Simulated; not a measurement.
# H_O (0) in a 72-atom cell of ZnO (P6_3mc)

One charge state (0) of a hydrogen on a lattice site in ZnO (P6_3mc), run in a cell of 72 host atoms with 1 O taken out and 1 H put in.

Method: plane-wave PAW DFT, r2SCAN; relaxation and single points of a defect supercell.

## (1) Starting point

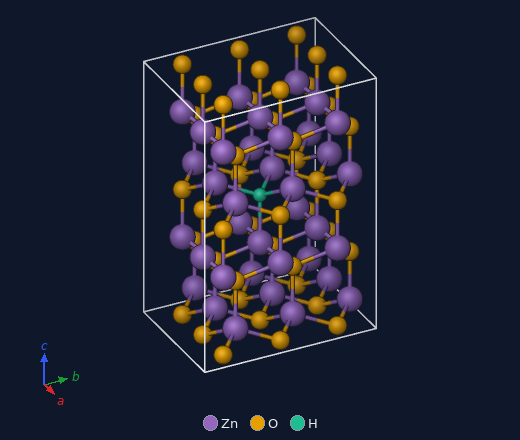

The starting structure, seen slightly off an axis (zinc purple, oxygen orange, hydrogen teal). Some periodic images of atoms are drawn too.

The cell holds 72 atoms: 36 Zn, 35 O and 1 H. Cell: a = 9.705 Å, b = 9.705 Å, c = 10.424 Å, α = 90.0°, β = 90.0°, γ = 120.0°. It derives from ZnO (space group P6_3mc). Nearest the centre at fractional (0.556, 0.444, 0.440): H35 at 0.00 Å, Zn30 at 1.97 Å, Zn62 at 1.97 Å, Zn38 at 1.97 Å, Zn33 at 1.98 Å, O32 at 3.21 Å, O28 at 3.21 Å, O64 at 3.21 Å.

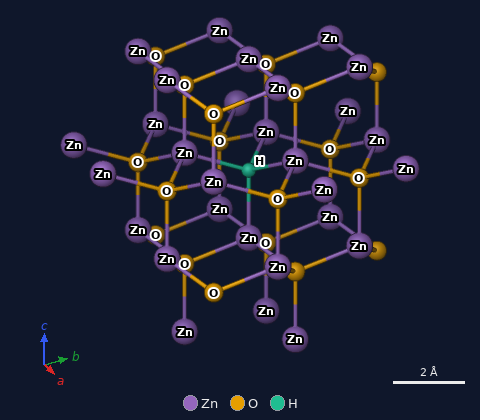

The atoms within 5 Å of the centre.

Known beforehand: the electronic dielectric constant, (5.30, 5.30, 5.34), and the static one, (10.07, 10.07, 10.93), from a response run on this crystal (DFPT, PBEsol) at that run's own cell.

The cell's shortest repeat is 9.7 Å.

The run is spin-polarised, with the moment locked to 1 μB.

## (2) Geometry, r2SCAN

Random displacements of about 0.05 Å break the site symmetry at the start, so that the relaxation can reach a distorted minimum if there is one. Forces are taken at one point at (¼, ¼, ¼). The electron count is odd, so at least one spin is unpaired; this run locks the moment at 1 μB.

q0_M1.relax/input.yaml

```yaml
crystal:
  lattice:
    - [9.70468648, 0.0, 0.0]
    - [-4.85234324, 8.40450503, 0.0]
    - [0.0, 0.0, 10.424417]
  atoms:
    - { symbol: Zn, position: [0.22222222, 0.11111111, 0.25020876] }
    - { symbol: Zn, position: [0.11111111, 0.22222222, 0.00020876] }
    - { symbol: O, position: [0.22222222, 0.11111111, 0.43994624] }
    - { symbol: O, position: [0.11111111, 0.22222222, 0.18994624] }
    - { symbol: Zn, position: [0.22222222, 0.11111111, 0.75020876] }
    - { symbol: Zn, position: [0.11111111, 0.22222222, 0.50020876] }
    - { symbol: O, position: [0.22222222, 0.11111111, 0.93994624] }
    - { symbol: O, position: [0.11111111, 0.22222222, 0.68994624] }
    - { symbol: Zn, position: [0.22222222, 0.44444444, 0.25020876] }
    - { symbol: Zn, position: [0.11111111, 0.55555556, 0.00020876] }
    - { symbol: O, position: [0.22222222, 0.44444444, 0.43994624] }
    - { symbol: O, position: [0.11111111, 0.55555556, 0.18994624] }
    - { symbol: Zn, position: [0.22222222, 0.44444444, 0.75020876] }
    - { symbol: Zn, position: [0.11111111, 0.55555556, 0.50020876] }
    - { symbol: O, position: [0.22222222, 0.44444444, 0.93994624] }
    - { symbol: O, position: [0.11111111, 0.55555556, 0.68994624] }
    - { symbol: Zn, position: [0.22222222, 0.77777778, 0.25020876] }
    - { symbol: Zn, position: [0.11111111, 0.88888889, 0.00020876] }
    - { symbol: O, position: [0.22222222, 0.77777778, 0.43994624] }
    - { symbol: O, position: [0.11111111, 0.88888889, 0.18994624] }
    - { symbol: Zn, position: [0.22222222, 0.77777778, 0.75020876] }
    - { symbol: Zn, position: [0.11111111, 0.88888889, 0.50020876] }
    - { symbol: O, position: [0.22222222, 0.77777778, 0.93994624] }
    - { symbol: O, position: [0.11111111, 0.88888889, 0.68994624] }
    - { symbol: Zn, position: [0.55555556, 0.11111111, 0.25020876] }
    - { symbol: Zn, position: [0.44444444, 0.22222222, 0.00020876] }
    - { symbol: O, position: [0.55555556, 0.11111111, 0.43994624] }
    - { symbol: O, position: [0.44444444, 0.22222222, 0.18994624] }
    - { symbol: Zn, position: [0.55555556, 0.11111111, 0.75020876] }
    - { symbol: Zn, position: [0.44444444, 0.22222222, 0.50020876] }
    - { symbol: O, position: [0.55555556, 0.11111111, 0.93994624] }
    - { symbol: O, position: [0.44444444, 0.22222222, 0.68994624] }
    - { symbol: Zn, position: [0.55555556, 0.44444444, 0.25020876] }
    - { symbol: Zn, position: [0.44444444, 0.55555556, 0.00020876] }
    - { symbol: H, position: [0.55555556, 0.44444444, 0.43994624] }
    - { symbol: O, position: [0.44444444, 0.55555556, 0.18994624] }
    - { symbol: Zn, position: [0.55555556, 0.44444444, 0.75020876] }
    - { symbol: Zn, position: [0.44444444, 0.55555556, 0.50020876] }
    - { symbol: O, position: [0.55555556, 0.44444444, 0.93994624] }
    - { symbol: O, position: [0.44444444, 0.55555556, 0.68994624] }
    - { symbol: Zn, position: [0.55555556, 0.77777778, 0.25020876] }
    - { symbol: Zn, position: [0.44444444, 0.88888889, 0.00020876] }
    - { symbol: O, position: [0.55555556, 0.77777778, 0.43994624] }
    - { symbol: O, position: [0.44444444, 0.88888889, 0.18994624] }
    - { symbol: Zn, position: [0.55555556, 0.77777778, 0.75020876] }
    - { symbol: Zn, position: [0.44444444, 0.88888889, 0.50020876] }
    - { symbol: O, position: [0.55555556, 0.77777778, 0.93994624] }
    - { symbol: O, position: [0.44444444, 0.88888889, 0.68994624] }
    - { symbol: Zn, position: [0.88888889, 0.11111111, 0.25020876] }
    - { symbol: Zn, position: [0.77777778, 0.22222222, 0.00020876] }
    - { symbol: O, position: [0.88888889, 0.11111111, 0.43994624] }
    - { symbol: O, position: [0.77777778, 0.22222222, 0.18994624] }
    - { symbol: Zn, position: [0.88888889, 0.11111111, 0.75020876] }
    - { symbol: Zn, position: [0.77777778, 0.22222222, 0.50020876] }
    - { symbol: O, position: [0.88888889, 0.11111111, 0.93994624] }
    - { symbol: O, position: [0.77777778, 0.22222222, 0.68994624] }
    - { symbol: Zn, position: [0.88888889, 0.44444444, 0.25020876] }
    - { symbol: Zn, position: [0.77777778, 0.55555556, 0.00020876] }
    - { symbol: O, position: [0.88888889, 0.44444444, 0.43994624] }
    - { symbol: O, position: [0.77777778, 0.55555556, 0.18994624] }
    - { symbol: Zn, position: [0.88888889, 0.44444444, 0.75020876] }
    - { symbol: Zn, position: [0.77777778, 0.55555556, 0.50020876] }
    - { symbol: O, position: [0.88888889, 0.44444444, 0.93994624] }
    - { symbol: O, position: [0.77777778, 0.55555556, 0.68994624] }
    - { symbol: Zn, position: [0.88888889, 0.77777778, 0.25020876] }
    - { symbol: Zn, position: [0.77777778, 0.88888889, 0.00020876] }
    - { symbol: O, position: [0.88888889, 0.77777778, 0.43994624] }
    - { symbol: O, position: [0.77777778, 0.88888889, 0.18994624] }
    - { symbol: Zn, position: [0.88888889, 0.77777778, 0.75020876] }
    - { symbol: Zn, position: [0.77777778, 0.88888889, 0.50020876] }
    - { symbol: O, position: [0.88888889, 0.77777778, 0.93994624] }
    - { symbol: O, position: [0.77777778, 0.88888889, 0.68994624] }
  host:
    repeats: [3, 3, 2]
    atoms:
      - { symbol: Zn, position: [0.66666667, 0.33333333, 0.50041752] }
      - { symbol: Zn, position: [0.33333333, 0.66666667, 0.00041752] }
      - { symbol: O, position: [0.66666667, 0.33333333, 0.87989248] }
      - { symbol: O, position: [0.33333333, 0.66666667, 0.37989248] }
basis:
  ecutwfc: 500
  xc_grid: 2
hamiltonian:
  xc: r2scan
  pseudopotentials: { kind: paw, paw: { folder: soft_1 } }
kpoints:
  mp_grid: { grid: [1, 1, 1], shift: [0.25, 0.25, 0.25] }
magnetization:
  spin_polarized: true
  initial_magnetization: 1
  spin_locking: { lock_magnetization: hard }
scf:
  occupations: { method: fixed }
  max_iter: 60
output:
  forces: true
  charged_corrections:
    epsilon: [5.3, 5.3, 5.34]
    static_epsilon: [10.07, 10.07, 10.93]
    defect_position: [0.555556, 0.444444, 0.439946]
relax:
  f_tol: 0.02
  max_steps: 80
  random_displacement: { amplitude: 0.05, seed: 539 }
checkpoint:
  write: "../q0_M1.relax.run"
  compress: false
  write_wavefunctions: true
  write_every: 100000
```

The run is started by

```
$ dft run input.yaml --threads 4 --pin off --max-ram 15073MiB --backend cpu --events-out ev --progress --plain --runs-dir out
```

Numbers of over 12 decimals in the logs are rounded to 6 here.

The program printed:

```text
[... repeated set-up lines and file paths are left out, and long positions are rounded to six places ...]
Warning: This run holds its total moment fixed (magnetization.spin_locking.lock_magnetization: hard) and mixes its density by anderson or broyden (scf.mixing.algorithm, typed or taken by auto). [...]
Engine: dft, aarch64-unknown-linux-gnu
Pseudopotentials: kind: paw
Pseudopotential: Zn, paw, valence charge 12, recommended cutoff 500 eV (meta_gga), soft_1/Zn.paw
Pseudopotential: O, paw, valence charge 6, recommended cutoff 500 eV (meta_gga), soft_1/O.paw
Pseudopotential: H, paw, valence charge 1, recommended cutoff 500 eV (meta_gga), soft_1/H.paw
Functional definition: r2SCAN
  parameter k0 = 0.174
  parameter k1 = 0.065
  parameter a1 = 4.9479
  exchange = r2scan_x(k0 = k0, k1 = k1, a1 = a1)
  correlation = r2scan_c
Crystal: 72 atoms, lattice volume = 850.248 Å³
Basis set: ecut = 500 eV, 21561 PW (Γ), exchange–correlation on 144×144×160 points (8 copies of the dense FFT grid, shifted against one another)
Bands: 394, of which v1, the nominal top of the filled ones, is band 322 counted from 1 (321 counted from 0)
Symmetry: 1 space group operations
k-points: 1
Non-local potential: Zn, projectors of the file, l = 0: 2, l = 1: 2, l = 2: 3, l = 3: 1
Non-local potential: O, projectors of the file, l = 0: 2, l = 1: 2, l = 2: 1
Non-local potential: H, projectors of the file, l = 0: 2, l = 1: 1
PAW form: soft (Blöchl's): semilocal exchange-correlation on the pseudo side does not see the compensation charge
PAW frozen core: Zn, regenerated for the run's functional (the file was generated under x = pbe(κ = 0.804, μ = 0.219515), c = pbe(β = 0.066725))
PAW frozen core: O, regenerated for the run's functional (the file was generated under x = pbe(κ = 0.804, μ = 0.219515), c = pbe(β = 0.066725))
PAW one-centre angular grid: Zn, 590 points (default); XC on 160 Gauss nodes
PAW one-centre angular grid: O, 302 points (default); XC on 160 Gauss nodes
PAW one-centre angular grid: H, 302 points (default); XC on 160 Gauss nodes
Initial density: superposition of atomic densities (chi_scale 0.1, normalization cell, long waves kept (reshape's long-wave potential 0.38 eV rms))
Starting moments: Σ|m| = 1 μB on 72 of 72 sites
Initial wavefunctions: pseudopotential atomic-orbital guess
Functional: x = r2scan, c = r2scan; τ floored in thin density (d = 2e-4 eV/Å³)
SCF iter   1: F=—  HF=-139679.469782 eV  |F-HF|=—  |Δ(HF+E_count)|=         —  Δρ=6.27e-2 (↑6.04e-2 ↓6.27e-2)  dr2=6.83e1  dr2_τ=3.48e-1  dr2_m=2.10e-2  M=1.000 μB ∫|m|=1.001 μB  β_m=1.20  ethr=3.10e-3  ⟨swp⟩=5.0  Hψ=2880  notcnv=0  defer=140
preconditioner: auto → Resta (q_TF=auto, 2.604 Å⁻¹)  ε∞=5.8  [insulator: Δε(μ)=0.444 eV  Ē_g=14.785 eV  n_scr=242 (ndim 8)  ℏωp=32.3 eV  f_vac=0.000  ε∞_Penn≈5.8]
spin=Collinear: Resta preconditioning applied to the charge; magnetization (m = ρ↑ − ρ↓) channel mixes plain (no charge-response kernel on spin).
SCF iter   2: F=—  HF=-139664.593743 eV  |F-HF|=—  |Δ(HF+E_count)|=    1.49e1  Δρ=3.26e-2 (↑3.26e-2 ↓3.24e-2)  dr2=2.20e1  dr2_τ=8.68e-2  dr2_m=8.87e-4  M=1.000 μB ∫|m|=1.053 μB  β_m=1.20  ethr=3.10e-3  ⟨swp⟩=2.0  Hψ=1444  notcnv=0  defer=134  κ⁻¹=1.0e0(r=1)
SCF iter   3: F=—  HF=-139661.961757 eV  |F-HF|=—  |Δ(HF+E_count)|=    2.63e0  Δρ=8.72e-3 (↑8.61e-3 ↓8.72e-3)  dr2=2.64e0  dr2_τ=1.34e-2  dr2_m=1.93e-3  M=1.000 μB ∫|m|=1.075 μB  β_m=1.20  ethr=3.10e-3  ⟨swp⟩=2.0  Hψ=1233  notcnv=0  defer=138  κ⁻¹=1.5e-2(r=2)
SCF iter   4: F=—  HF=-139661.543569 eV  |F-HF|=—  |Δ(HF+E_count)|=   4.18e-1  Δρ=4.21e-3 (↑3.94e-3 ↓4.21e-3)  dr2=4.05e-1  dr2_τ=5.77e-3  dr2_m=2.31e-3  M=1.000 μB ∫|m|=1.055 μB  β_m=1.20  ethr=4.11e-4  ⟨swp⟩=2.0  Hψ=1342  notcnv=0  defer=140  κ⁻¹=7.4e-3(r=3)
SCF iter   5: F=—  HF=-139661.852084 eV  |F-HF|=—  |Δ(HF+E_count)|=   3.09e-1  Δρ=3.66e-3 (↑3.66e-3 ↓3.54e-3)  dr2=1.85e-1  dr2_τ=1.52e-3  dr2_m=1.15e-4  M=1.000 μB ∫|m|=1.058 μB  β_m=1.20  ethr=6.30e-5  ⟨swp⟩=2.0  Hψ=1334  notcnv=0  defer=141  κ⁻¹=6.8e-4(r=4)
SCF iter   6: F=—  HF=-139661.941303 eV  |F-HF|=—  |Δ(HF+E_count)|=   8.92e-2  Δρ=1.03e-3 (↑6.98e-4 ↓1.03e-3)  dr2=1.87e-2  dr2_τ=1.94e-4  dr2_m=6.09e-4  M=1.000 μB ∫|m|=1.060 μB  β_m=1.20  ethr=2.87e-5  ⟨swp⟩=3.0  Hψ=1233  notcnv=0  defer=141  κ⁻¹=2.6e-4(r=5)
SCF iter   7: F=—  HF=-139661.926706 eV  |F-HF|=—  |Δ(HF+E_count)|=   1.46e-2  Δρ=4.66e-4 (↑4.66e-4 ↓4.63e-4)  dr2=3.53e-3  dr2_τ=3.74e-5  dr2_m=2.23e-5  M=1.000 μB ∫|m|=1.058 μB  β_m=1.20  ethr=2.92e-6  ⟨swp⟩=2.0  Hψ=1231  notcnv=0  defer=141  κ⁻¹=4.3e-5(r=6)
SCF iter   8: F=—  HF=-139661.932579 eV  |F-HF|=—  |Δ(HF+E_count)|=   5.87e-3  Δρ=3.32e-4 (↑3.32e-4 ↓3.20e-4)  dr2=1.06e-3  dr2_τ=1.33e-5  dr2_m=4.70e-6  M=1.000 μB ∫|m|=1.058 μB  β_m=1.20  ethr=5.49e-7  ⟨swp⟩=2.0  Hψ=1298  notcnv=0  defer=141  κ⁻¹=1.1e-5(r=7)
SCF iter   9: F=—  HF=-139661.941220 eV  |F-HF|=—  |Δ(HF+E_count)|=   8.64e-3  Δρ=2.97e-4 (↑2.97e-4 ↓2.86e-4)  dr2=1.42e-3  dr2_τ=3.56e-6  dr2_m=5.03e-7  M=1.000 μB ∫|m|=1.057 μB  β_m=1.20  ethr=1.64e-7  ⟨swp⟩=2.0  Hψ=1301  notcnv=0  defer=141  κ⁻¹=1.1e-6(r=8)
[...]
relax step   1: F+E_penalty+E_count = -139661.93999564 eV  Δ(F+E_penalty+E_count) = +0.000e0 eV  max|allowed force component| = 1.285e0 eV/Å  Δτ_max = 0.0000 Å  (13 SCF iters, dr2 threshold 1.00e-5 eV, accepted)
[...]
relax step   2: F+E_penalty+E_count = -139662.60518805 eV  Δ(F+E_penalty+E_count) = -6.652e-1 eV  max|allowed force component| = 7.845e-1 eV/Å  Δτ_max = 0.0423 Å  (7 SCF iters, dr2 threshold 1.00e-4 eV, accepted)
relax step   3: F+E_penalty+E_count = -139663.04583102 eV  Δ(F+E_penalty+E_count) = -4.406e-1 eV  max|allowed force component| = 7.359e-2 eV/Å  Δτ_max = 0.0498 Å  (8 SCF iters, dr2 threshold 3.85e-5 eV, accepted)
[...]
relax step   4: F+E_penalty+E_count = -139663.05146415 eV  Δ(F+E_penalty+E_count) = -5.633e-3 eV  max|allowed force component| = 1.522e-2 eV/Å  Δτ_max = 0.0077 Å  (9 SCF iters, accepted)
NSCF: frozen V_eff on 1 k-points
the band table was solved once a step of the walk had ended and its energy, with any forces and stress, was formed, with the checks that follow a solve (3070 applications of the Hamiltonian). They found nothing against the state; [...]
iter 1 solved again at ethr=3.88e-12 eV; its pass at ethr=3.10e-3 eV (dr2=2.49e-8 eV) is discarded
SCF iter   1: F=—  HF=-139663.051464 eV  |F-HF|=—  |Δ(HF+E_count)|=         —  Δρ=1.00e-6 (↑9.73e-7 ↓1.00e-6)  dr2=2.49e-8  dr2_τ=2.18e-10  dr2_m=2.51e-10  M=1.000 μB ∫|m|=1.053 μB  β_m=1.20  ethr=3.88e-12  ⟨swp⟩=3.0  Hψ=2906  notcnv=0
SCF iter   2: F=-139663.051464 eV  HF=-139663.051464 eV  |F-HF|=7.51e-9  |Δ(HF+E_count)|=   5.79e-9  Δρ=7.25e-7 (↑7.25e-7 ↓7.22e-7)  dr2=1.48e-8  dr2_τ=1.07e-10  dr2_m=1.76e-11  M=1.000 μB ∫|m|=1.053 μB  ethr=3.87e-12  ⟨swp⟩=2.0  Hψ=1439  notcnv=0
SCF 5 converged in 2 iterations: F = -139663.051464 eV  dr2 = 1.48e-8
NSCF: frozen V_eff on 1 k-points
the band table was solved once a step of the walk had ended and its energy, with any forces and stress, was formed, with the checks that follow a solve (2233 applications of the Hamiltonian). They found nothing against the state; [...]
SCF converged after 2 iterations
Stability not checked: this state was not tested for a lower state beside it, because the mixer in use, unlike msr1, does not test its closes by its own steps (another_mixer; see scf.mixing.algorithm and scf.lower_state_search)
Magnetization: 1.0000 μB (322.0000 up, 321.0000 down)
Absolute magnetization: 1.0687 μB (∫|ρ↑−ρ↓|, with the PAW one-centre terms)
Spin contamination: 0.0003 ħ² per cell (⟨S²⟩ above its minimum at these occupations)
Per-site moments (μB) at R_I (Å): [(0.00213115, 0.809468), (0.00179268, 0.811815), (0.00754239, 0.797190), [... 69 left out ...]
Free energy (F): -139663.051464 eV
Harris-Foulkes:  -139663.051464 eV  (|F-HF|=7.51e-9)
Internal energy: -139663.051464 eV  (E = F + TS)
E sigma→0 (E₀):  -139663.051464 eV
Fermi energy:    9.367637 (↑ 9.367637, ↓ 6.649269) eV
--- Per-component energies (eV) ---
  E_band       = 817.000533
  E_kinetic    = 11182.929561
  E_local      = -80130.340784  (includes V_loc(G=0)·N_el)
  E_nonlocal   = 31753.522345
  E_hartree    = 30250.967763
  E_xc         = -4982.943111
  E_vxc        = -5396.379399  (∫ρ·V_xc dr)
  E_paw        = -74835.722443  (= ΣΔE_a)
  E_vpaw       = -17411.822003  (= ΣTr[D̂ρ^β])
  E_aug_tail   = 0.011529  (compensation charges beyond the density's cutoff)
  E_vtau       = 317.144656  (kinetic-family band-sum trace: ∫τ·v_τ [+ j·A + Jᵃ·Aᵃ] dr)
  E_ewald      = -52893.784178
  E_core_change = -7.692147  (= ΣΔE_core)
  E_smearing   = -0.000000  (= −TS)
  E_closure    = 0.000000  (closes the sum)
  Σ components = -139663.051464   (vs F -139663.051464, Δ=0.00e0)
--- Forces (eV/Å), atoms counted from 1 ---
  atom   1  Zn    -0.00181918    -0.00652566     0.00445932
  atom   2  Zn    -0.00469046    -0.00002086    -0.01307057
  [... 25 atoms left out ...]
  atom  28  O      0.00519383    -0.00022037     0.00369874
  [... 1 atom left out ...]
  atom  30  Zn    -0.00926061     0.00859399    -0.00130264
  [... 1 atom left out ...]
  atom  32  O     -0.00438082     0.00667254     0.00500754
  atom  33  Zn     0.00303148    -0.00221048    -0.00441053
  [... 1 atom left out ...]
  atom  35  H      0.00517081    -0.00465259     0.00612031
  [... 2 atoms left out ...]
  atom  38  Zn    -0.00667469    -0.00243374     0.00022140
  [... 1 atom left out ...]
  atom  40  O      0.00832252    -0.00384405     0.00600277
  [... 19 atoms left out ...]
  atom  60  O      0.00113588    -0.00147672     0.00495028
  [... 1 atom left out ...]
  atom  62  Zn    -0.00724184    -0.00205537    -0.00248783
  [... 1 atom left out ...]
  atom  64  O     -0.00601608    -0.00146052     0.00320112
  [... 8 atoms left out ...]
  max |Σ_I F_I| component: 2.59e-2 eV/Å
--- Band table (eV) ---
  k-point 0 ↑: bands = ["-12.1625", "-12.0455", "-12.0390", "-11.9922", [... 386 left out ...] "17.5671", "17.7039", "17.7387", "17.7476"]
  k-point 0 ↓: bands = ["-12.1408", "-12.0235", "-12.0170", "-11.9709", [... 386 left out ...] "17.6036", "17.7375", "17.7663", "17.7807"]
--- Relaxed structure (4 steps of the walk, 4 accepted, 0 SCFs on fresh bases) ---
  F+E_penalty+E_count = -139663.05146415 eV   max|allowed force component| = 1.522e-2 eV/Å
  atoms:
    - { symbol: Zn, position: [0.219765, 0.109593, 0.249175] }
    - { symbol: Zn, position: [0.111101, 0.222185, -0.000762] }
    [... 25 atoms left out ...]
    - { symbol: O, position: [0.444821, 0.223180, 0.193513] }
    [... 1 atom left out ...]
    - { symbol: Zn, position: [0.440155, 0.215234, 0.500697] }
    [... 1 atom left out ...]
    - { symbol: O, position: [0.445966, 0.224908, 0.687001] }
    - { symbol: Zn, position: [0.553999, 0.443168, 0.247166] }
    [... 1 atom left out ...]
    - { symbol: H, position: [0.554724, 0.445411, 0.439966] }
    [... 2 atoms left out ...]
    - { symbol: Zn, position: [0.442853, 0.558694, 0.501532] }
    [... 1 atom left out ...]
    - { symbol: O, position: [0.445913, 0.554120, 0.687828] }
    [... 19 atoms left out ...]
    - { symbol: O, position: [0.774595, 0.554052, 0.194127] }
    [... 1 atom left out ...]
    - { symbol: Zn, position: [0.783736, 0.559930, 0.502342] }
    [... 1 atom left out ...]
    - { symbol: O, position: [0.775466, 0.553903, 0.688604] }
    [... 8 atoms left out ...]
```

It took 4.8 min on 4 threads of Arm Neoverse V2, shared host; peak memory 5 GiB.

Relaxation path:

```csv
step,energy less that of the first step (eV),largest force component (eV/Å)
1,0.0000,1.2855
2,-0.6652,0.7845
3,-1.1058,0.0736
4,-1.1115,0.0152
```

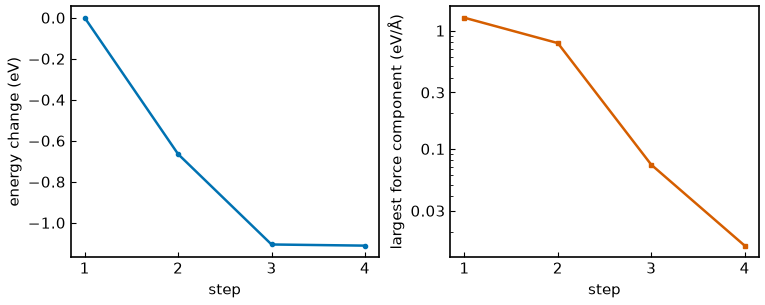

Energy and largest force along the relaxation.

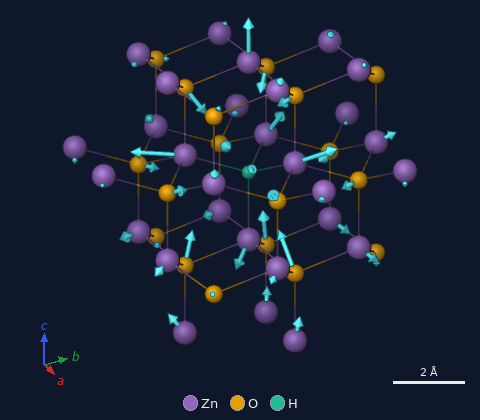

Displacements in the relaxation from the typed sites near the centre, exaggerated; the longest in the cell stands for 0.06 Å.

The atoms that moved most (Å, from the sites as typed, ahead of the random displacement):

```csv
atom,dx,dy,dz,length
Zn30,-0.008,-0.058,0.005,0.059
Zn62,0.036,0.037,0.023,0.057
O60,-0.024,-0.012,0.044,0.051
Zn37,0.004,-0.001,0.049,0.049
O36,0.011,-0.006,0.041,0.043
Zn38,-0.031,0.027,0.014,0.043
O28,-0.001,0.008,0.038,0.039
O32,0.002,0.023,-0.030,0.038
```

The largest force component ends at 0.0152 eV/Å, within the tolerance of 0.02 eV/Å. The energy fell by 1.11 eV, counted from the randomly displaced start.

Neighbours of H35 at the end:

```csv
atom,distance (Å)
Zn38,1.998
Zn33,2.010
Zn62,2.032
Zn30,2.035
O36,3.157
O60,3.160
O40,3.165
O32,3.173
O28,3.176
O64,3.188
O11,3.196
O43,3.199
O67,3.217
O59,3.218
O3,3.219
O27,3.227
```

(Part 1 of 2 ends here.)

[Logs are printed without paths, hosts, clocks, repeated set-up lines and the standing remarks that a program may print on its own settings, such as how far it seeks lower states.]

[Hosts, paths, dates, database ids (printed as entryN), source tags and the programs' standing remarks are cut or masked in the printed files.]

[A defect's name tells the site on which it was built; relaxed atoms can leave that site.]

[For some hosts the program warned that the k-mesh of the response run may be too coarse for force constants and the static dielectric constant; such warnings are not shown here.]
